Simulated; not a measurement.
# KTiS2 (R-3m): how robust is the cRPA U?

What does U in KTiS2 (R-3m) depend on besides the window?

Main program and level: unnamed code; constrained RPA on LDA, plane waves, PAW.

## Step 1: The starting structure

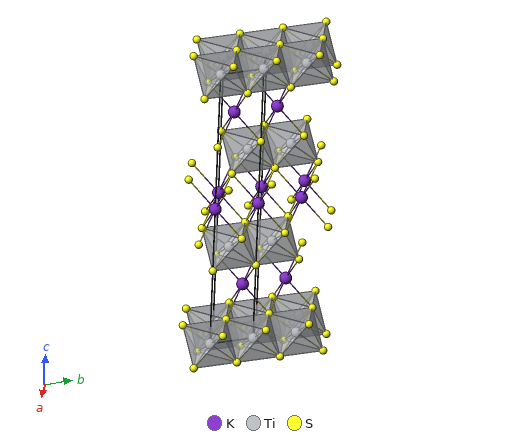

Start, viewed slightly off an axis; potassium purple, titanium light grey, sulfur yellow. 1×2×1 cells are drawn. This picture shows the conventional cell, with its axes. Some periodic images of atoms are drawn too.

The cell and positions are those that the Materials Project relaxed with its own functionals (PBE, PBE+U or r2SCAN), kept fixed. The default PAW set here is soft_2. Its files were made with PBE.

## Step 2: Base: Ti t2g, bands v1 to c2, 6×6×6 mesh, medium accuracy

Constrained RPA screens the interaction with every transition except those inside the target bands, which a later many-body model would treat itself.

Input file input.yaml:

```yaml
crystal:
  lattice:
    - [3.34957724, 5.93939535, 3.34957724]
    - [3.34957724, 3.34957724, 5.93939535]
    - [5.93939535, 3.34957724, 3.34957724]
  atoms:
    - { symbol: K, position: [0.5, 0.5, 0.5] }
    - { symbol: Ti, position: [0.0, 0.0, 0.0] }
    - { symbol: S, position: [0.729474, 0.729474, 0.729474] }
    - { symbol: S, position: [0.270526, 0.270526, 0.270526] }
kpoints:
  mp_grid: { grid: [12, 12, 12] }
hamiltonian:
  xc: lda
scf:
  occupations: { method: gaussian, width: 0.08 }
  n_extra_bands: 19
  max_iter: 150
output:
  crpa:
    kmesh: [6, 6, 6]
    target_bands: [v1, c2]
    projections: [{ species: Ti, l: d, shell: 3, orbitals: [dxz, dyz, dxy] }]
  local_orbitals:
    kmesh: [6, 6, 6]
    orbitals: [{ species: Ti, l: d, shell: 3, orbitals: [dxz, dyz, dxy] }]
    window: { bands: [v1, c2] }
    seedname: lo
```

On the command line:

```
$ dft run input.yaml --threads 4 --pin off --max-ram 9216MiB --backend cpu --events-out ev --progress --plain --runs-dir out
```

Numbers of over 12 decimals in the logs are rounded to 6 here.

Output:

```text
scf.n_extra_bands = 19 over 17 filled bands (N_el = 33.0): the run solves 36 bands
Engine: dft, aarch64-unknown-linux-gnu
Pseudopotentials: kind: paw
Pseudopotential: K, paw, valence charge 9, recommended cutoff 420 eV (normal), K.paw
Pseudopotential: Ti, paw, valence charge 12, recommended cutoff 420 eV (normal), Ti.paw
Pseudopotential: S, paw, valence charge 6, recommended cutoff 420 eV (normal), S.paw
Functional definition: SPW92
  exchange = slater_x
  correlation = pw_c
Crystal: 4 atoms, lattice volume = 84.769 Å³
Basis set: ecut = 420 eV, 1669 PW (Γ)
Bands: 36, of which v1, the nominal top of the filled ones, is band 17 counted from 1 (16 counted from 0)
Symmetry: 12 space group operations
Space group: R-3m (ITA 166), of the structure as read, at distance tolerance 4.4e-5 Å
k-points: 189 of 1728
Non-local potential: K, projectors of the file, l = 0: 3, l = 1: 2, l = 2: 2
Non-local potential: Ti, projectors of the file, l = 0: 3, l = 1: 2, l = 2: 3, l = 3: 1
Non-local potential: S, projectors of the file, l = 0: 2, l = 1: 2, l = 2: 2
PAW form: soft (Blöchl's): semilocal exchange-correlation on the pseudo side does not see the compensation charge
PAW frozen core: K, regenerated for the run's functional, and the local potential with it (the file was generated under x = pbe(κ = 0.804, μ = 0.219515), c = pbe(β = 0.066725))
PAW frozen core: Ti, regenerated for the run's functional, and the local potential with it (the file was generated under x = pbe(κ = 0.804, μ = 0.219515), c = pbe(β = 0.066725))
PAW frozen core: S, regenerated for the run's functional, and the local potential with it (the file was generated under x = pbe(κ = 0.804, μ = 0.219515), c = pbe(β = 0.066725))
PAW one-centre angular grid: K, 110 points (default); XC on 64 Gauss nodes
PAW one-centre angular grid: Ti, 590 points (default); XC on 64 Gauss nodes
PAW one-centre angular grid: S, 110 points (default); XC on 64 Gauss nodes
Initial density: superposition of atomic densities (neutral atoms: chi_scale 0, normalization atom), corrected by the library's trained network
Initial wavefunctions: pseudopotential atomic-orbital guess
Functional: x = slater, c = lda
SCF iter   1: F=—  HF=-5691.339242 eV  |F-HF|=—  |Δ(HF+E_count)|=         —  Δρ=6.55e-3  dr2=3.67e-2  ethr=1.77e-3  ⟨swp⟩=5.2  Hψ=32029  notcnv=0  defer=1162
preconditioner: auto → LDOS  [metal: Δε(μ)=0.000 eV  Ē_g=14.382 eV  σ=0.080 eV  W_gap=0.00  n_scr=22 (ndim 8)  ℏωp=19.3 eV  f_vac=0.020  D(μ)=3.62/eV (n_scr^D=30)  β→1.0]
SCF iter   2: F=—  HF=-5691.329158 eV  |F-HF|=—  |Δ(HF+E_count)|=   1.01e-2  Δρ=2.03e-3  dr2=3.00e-3  ethr=1.11e-4  ⟨swp⟩=2.7  Hψ=11831  notcnv=0  defer=2238
[...]
SCF iter   6: F=-5691.328065 eV  HF=-5691.328065 eV  |F-HF|=2.87e-9  |Δ(HF+E_count)|=   4.02e-7  Δρ=4.71e-6  dr2=1.51e-8  ethr=3.03e-10  ⟨swp⟩=7.7  Hψ=32494  notcnv=0
SCF 1 converged in 6 iterations: F = -5691.328065 eV  dr2 = 1.51e-8
[...]
NSCF: frozen V_eff on 35 k-points
NSCF: frozen V_eff on 32 k-points
[...]
cRPA screening: q 1/216
cRPA screening: q 2/216
cRPA screening: q 8/216 (q-point 3)
cRPA screening: q 14/216 (q-point 4)
cRPA screening: q 17/216 (q-point 8)
cRPA screening: q 23/216 (q-point 9)
cRPA screening: q 35/216 (q-point 10)
cRPA screening: q 47/216 (q-point 11)
cRPA screening: q 59/216 (q-point 12)
cRPA screening: q 65/216 (q-point 15)
[...]
cRPA screening: q 198/216 (q-point 89)
cRPA screening: q 204/216 (q-point 94)
cRPA screening: q 210/216 (q-point 95)
cRPA screening: q 216/216 (q-point 130)
SCF converged after 6 iterations
Free energy (F): -5691.328065 eV
Harris-Foulkes:  -5691.328065 eV  (|F-HF|=2.87e-9)
Internal energy: -5691.316416 eV  (E = F + TS)
E sigma→0 (E₀):  -5691.322240 eV
Entropy (-TS):   -0.011649 eV (-2.912 meV/atom)
Fermi energy:    8.124994 eV
--- Per-component energies (eV) ---
  E_band       = -294.623668
  E_kinetic    = 739.292594
  E_local      = -1983.269197  (includes V_loc(G=0)·N_el)
  E_nonlocal   = 85.183730
  E_hartree    = 768.829775
  E_xc         = -423.084140
  E_vxc        = -461.871226  (∫ρ·V_xc dr)
  E_paw        = -2878.381167  (= ΣΔE_a)
  E_vpaw       = -211.617016  (= ΣTr[D̂ρ^β])
  E_aug_tail   = 0.000098  (compensation charges beyond the density's cutoff)
  E_ewald      = -2000.777954
  E_core_change = 0.889845  (= ΣΔE_core)
  E_smearing   = -0.011649  (= −TS)
  E_closure    = -0.000000  (closes the sum)
  Σ components = -5691.328065   (vs F -5691.328065, Δ=0.00e0)
--- Band table (eV; the first three rows and the last of 189) ---
  k-point 0: bands = [... 13 lower, 6.0393, 6.7285, 6.7285, 8.0742, 8.0742, 8.3523, 10.1532, 10.3621, ... 15 higher]
  k-point 1: bands = [... 13 lower, 6.0982, 6.2460, 6.5366, 8.1330, 8.2510, 8.4556, 10.1481, 10.3332, ... 15 higher]
  k-point 2: bands = [... 13 lower, 5.3059, 6.1325, 6.1664, 8.0915, 8.5531, 8.7201, 9.8734, 10.2965, ... 15 higher]
  k-point 188: bands = [... 13 lower, 5.0429, 6.6358, 6.6358, 8.0834, 8.0834, 8.7226, 10.5366, 10.5882, ... 15 higher]
--- cRPA (band scheme, projected local orbitals): target bands 17..19 (1-based), 3 Wannier function(s), 6×6×6 mesh, 38 bands' worth read of 43 solved, ecut_chi 136.0 eV, v(q+G=0) probe_charge, pair densities all_electron ---
  χ-basis size per q: N_G = 292..326
  window electrons = 1.0000, filled by tetrahedron_uncorrected; constrained ε̄⁻¹(q = 0, 0) head = 0.159546; min gauge Gram eig = 0.7110
  Kanamori averages over each shell's own Wannier functions (sites counted from 0, functions from 1):
    Site 1, 3D, 3 of 5 d orbitals (Wannier functions 1, 2, 3; wannier90's mr 2, 3, 5):
      screened: U = 2.4517 eV, U' = 1.7671 eV, J = 0.3308 eV
      screened, to within: U = 5.8e-3 eV, U' = 5.8e-3 eV, J = 5.8e-4 eV
      bare: V = 13.2138 eV, V' = 12.2705 eV, J = 0.4500 eV
  Hermiticity witness max|P − P†| over intra, direct and exchange elements: 1.78e-15 eV (screened), 6.69e-25 eV (bare)
  Reality witness max|Im| over intra, direct and exchange elements: 9.62e-21 eV (screened), 7.62e-20 eV (bare)
```

Run time: 13 min. Hardware: 4 threads of Arm Neoverse V2, shared host; peak memory 1 GiB.

In the SCF lines HF is the Harris–Foulkes energy and dr2 the Hartree energy of the density residual, in eV; the loop may stop once dr2 is under the threshold and the program's other checks hold. Hψ counts applications of the Hamiltonian.

Numbers from this step:

```yaml
u: 2.452 eV
u_prime_inter_orbital: 1.767 eV
j: 0.3308 eV
bare_v: 13.21 eV
bare_j: 0.4500 eV
stated_bound_on_u: 0.005732 eV
u_over_bare_v: 0.1855
electrons_in_the_window: 1.0000
head_of_the_constrained_inverse_dielectric_matrix: 0.1595
least_eigenvalue_of_the_projection_s_overlap: 0.7110
target_functions: 3
bands_in_the_sums: 38
r_m_s_miss_of_the_model_bands: 0.01367 eV
width_of_the_target_bands: 1.548 eV
weight_of_the_projected_orbitals_in_the_window: 0.8698
```

On the Ti t2g shell, screening brings the on-site interaction from 13.2 eV down to U = 2.45 eV.

## Step 3: Changed: 4×4×4 mesh

input.yaml, the sections that differ from step 2:

```yaml
output:
  crpa:
    kmesh: [4, 4, 4]
    target_bands: [v1, c2]
    projections: [{ species: Ti, l: d, shell: 3, orbitals: [dxz, dyz, dxy] }]
# crystal, kpoints, hamiltonian, scf: as in step 2
```

Output:

```text
[...]
Crystal: 4 atoms, lattice volume = 84.769 Å³
Basis set: ecut = 420 eV, 1669 PW (Γ)
Bands: 36, of which v1, the nominal top of the filled ones, is band 17 counted from 1 (16 counted from 0)
[... 1 set-up line as in the run before ...]
[...]
k-points: 189 of 1728
[...]
SCF iter   1: F=—  HF=-5691.339242 eV  |F-HF|=—  |Δ(HF+E_count)|=         —  Δρ=6.55e-3  dr2=3.67e-2  ethr=1.77e-3  ⟨swp⟩=5.2  Hψ=32029  notcnv=0  defer=1162
[...]
SCF iter   6: F=-5691.328065 eV  HF=-5691.328065 eV  |F-HF|=2.87e-9  |Δ(HF+E_count)|=   4.02e-7  Δρ=4.71e-6  dr2=1.51e-8  ethr=3.03e-10  ⟨swp⟩=7.7  Hψ=32494  notcnv=0
SCF 1 converged in 6 iterations: F = -5691.328065 eV  dr2 = 1.51e-8
[...]
NSCF: frozen V_eff on 13 k-points
[...]
cRPA screening: q 1/64
cRPA screening: q 2/64
cRPA screening: q 8/64 (q-point 3)
cRPA screening: q 11/64 (q-point 6)
cRPA screening: q 17/64 (q-point 7)
cRPA screening: q 29/64 (q-point 8)
cRPA screening: q 35/64 (q-point 11)
cRPA screening: q 38/64 (q-point 22)
cRPA screening: q 40/64 (q-point 23)
cRPA screening: q 46/64 (q-point 24)
cRPA screening: q 52/64 (q-point 27)
cRPA screening: q 58/64 (q-point 28)
cRPA screening: q 64/64 (q-point 43)
SCF converged after 6 iterations
Free energy (F): -5691.328065 eV
[...]
Internal energy: -5691.316416 eV  (E = F + TS)
E sigma→0 (E₀):  -5691.322240 eV
Entropy (-TS):   -0.011649 eV (-2.912 meV/atom)
Fermi energy:    8.124994 eV
[...]
--- Band table (eV; the first three rows and the last of 189) ---
  k-point 0: bands = [... 13 lower, 6.0393, 6.7285, 6.7285, 8.0742, 8.0742, 8.3523, 10.1532, 10.3621, ... 15 higher]
  k-point 1: bands = [... 13 lower, 6.0982, 6.2460, 6.5366, 8.1330, 8.2510, 8.4556, 10.1481, 10.3332, ... 15 higher]
  k-point 2: bands = [... 13 lower, 5.3059, 6.1325, 6.1664, 8.0915, 8.5531, 8.7201, 9.8734, 10.2965, ... 15 higher]
  k-point 188: bands = [... 13 lower, 5.0429, 6.6358, 6.6358, 8.0834, 8.0834, 8.7226, 10.5366, 10.5882, ... 15 higher]
[...]
χ-basis size per q: N_G = 294..326
[...]
Site 1, 3D, 3 of 5 d orbitals (Wannier functions 1, 2, 3; wannier90's mr 2, 3, 5):
      screened: U = 2.4625 eV, U' = 1.7764 eV, J = 0.3313 eV
      screened, to within: U = 6.2e-3 eV, U' = 6.2e-3 eV, J = 5.9e-4 eV
      bare: V = 13.2519 eV, V' = 12.3079 eV, J = 0.4498 eV
[...]
```

Wall time 87 s (4 threads); peak memory 0.78 GiB.

This step gave:

```yaml
u: 2.463 eV
u_prime_inter_orbital: 1.776 eV
j: 0.3313 eV
bare_v: 13.25 eV
bare_j: 0.4498 eV
stated_bound_on_u: 0.006101 eV
u_over_bare_v: 0.1858
electrons_in_the_window: 1.0000
head_of_the_constrained_inverse_dielectric_matrix: 0.1446
least_eigenvalue_of_the_projection_s_overlap: 0.7163
target_functions: 3
bands_in_the_sums: 38
width_of_the_target_bands: 1.548 eV
weight_of_the_projected_orbitals_in_the_window: 0.8698
```

On the Ti t2g shell, screening brings the on-site interaction from 13.3 eV down to U = 2.46 eV.

## Step 4: Changed: 2×2×2 mesh

input.yaml: that of step 3 with these lines changed.

```diff
@@ -20,3 +20,3 @@
   crpa:
-    kmesh: [4, 4, 4]
+    kmesh: [2, 2, 2]
     target_bands: [v1, c2]
```

Output:

```text
[...]
Crystal: 4 atoms, lattice volume = 84.769 Å³
Basis set: ecut = 420 eV, 1669 PW (Γ)
Bands: 36, of which v1, the nominal top of the filled ones, is band 17 counted from 1 (16 counted from 0)
[... 1 set-up line as in the run before ...]
[...]
k-points: 189 of 1728
[...]
k-point 188: bands = [... 13 lower, 5.0429, 6.6358, 6.6358, 8.0834, 8.0834, 8.7226, 10.5366, 10.5882, ... 15 higher]
[...]
χ-basis size per q: N_G = 295..326
[...]
Site 1, 3D, 3 of 5 d orbitals (Wannier functions 1, 2, 3; wannier90's mr 2, 3, 5):
      screened: U = 2.3577 eV, U' = 1.6448 eV, J = 0.3377 eV
      screened, to within: U = 6.2e-3 eV, U' = 6.2e-3 eV, J = 5.8e-4 eV
      bare: V = 13.6822 eV, V' = 12.6766 eV, J = 0.4520 eV
[...]
[key lines of the parts left out:]
SCF converged after 6 iterations
Free energy (F): -5691.328065 eV
Fermi energy:    8.124994 eV
```

It took 12 s on 4 threads; peak memory 0.76 GiB.

This step gave:

| Property | Result |
| --- | --- |
| U | 2.358 eV |
| U prime (inter-orbital) | 1.645 eV |
| J | 0.3377 eV |
| bare V | 13.68 eV |
| bare J | 0.4520 eV |
| stated bound on U | 0.006127 eV |
| U over bare V | 0.1723 |
| electrons in the window | 1.000 |
| head of the constrained inverse dielectric matrix | 0.08091 |
| least eigenvalue of the projection's overlap | 0.7163 |
| target functions | 3 |
| bands in the sums | 38 |
| width of the target bands | 1.548 eV |
| weight of the projected orbitals in the window | 0.8698 |

On the Ti t2g shell, screening brings the on-site interaction from 13.7 eV down to U = 2.36 eV.

## Step 5: Changed: a hybrid parent, which the program doesn't serve

This step: constrained RPA on HSE06, plane waves, PAW.

input.yaml: that of step 4 with these lines changed.

```diff
@@ -13,3 +13,3 @@
 hamiltonian:
-  xc: lda
+  xc: hse06
 scf:
@@ -20,3 +20,3 @@
   crpa:
-    kmesh: [2, 2, 2]
+    kmesh: [6, 6, 6]
     target_bands: [v1, c2]
```

Output:

```text
Error: output.crpa with hamiltonian.xc: <hybrid> — the cRPA pass is not lent the exchange term, and with exact exchange the velocity is complete only between two filled bands or a filled and an empty one, where its q→0 head needs it between a partly filled band and a filled or an empty one too; use an LDA or GGA functional, or a τ-reading meta-GGA without exact exchange such as r2scan
```

Wall time 0.03 s (4 threads); peak memory 0.032 GiB.

The input was rejected at the start.

The program's message: “Error: output.crpa with hamiltonian.xc: <hybrid> — the cRPA pass is not lent the exchange term, and with exact exchange the velocity is complete only between two filled bands or a filled and an empty …”

The fault put into this input: a hybrid parent, which the program doesn't serve.

## Step 6: Side by side

Times are wall times on 4 threads of Arm Neoverse V2, shared host, good to a factor of about two.

```csv
run,bare V (eV),U (eV),J (eV),bound on U (eV),width (eV),time
target window,13.21,2.452,0.331,0.0057,1.55,13 min
4×4×4 mesh,13.25,2.463,0.331,0.0061,1.55,87 s
2×2×2 mesh,13.68,2.358,0.338,0.0061,1.55,12 s
```

## Step 7: What came out

```json
{
 "target window": "U 2.45 eV, J 0.33 eV",
 "4×4×4 mesh": "U 2.46 eV, J 0.33 eV",
 "2×2×2 mesh": "U 2.36 eV, J 0.34 eV"
}
```

4×4×4 mesh moves U by +0.01 eV (within the solver's bounds, for the mean over orbitals) at 0.12 times the time. 2×2×2 mesh moves U by −0.09 eV at 0.016 times the time. The printed bound covers the solver alone, not the mesh, and no denser mesh than the base was run. The parent state is non-magnetic and the interaction static (zero frequency); U depends on the window and the orbitals, so it belongs to this model alone.

[Paths, hosts, dates, memory and timing lines, banners, echoed tables and standing remarks are left out of the program output.]

[Logs are printed without paths, hosts, clocks, repeated set-up lines and the standing remarks that a program may print on its own settings, such as how far it seeks lower states.]

[Runs of the session that timed out or met a known fault of the program may be left out.]

[Hosts, paths, dates, database ids (printed as entryN), source tags and the programs' standing remarks are cut or masked in the printed files.]
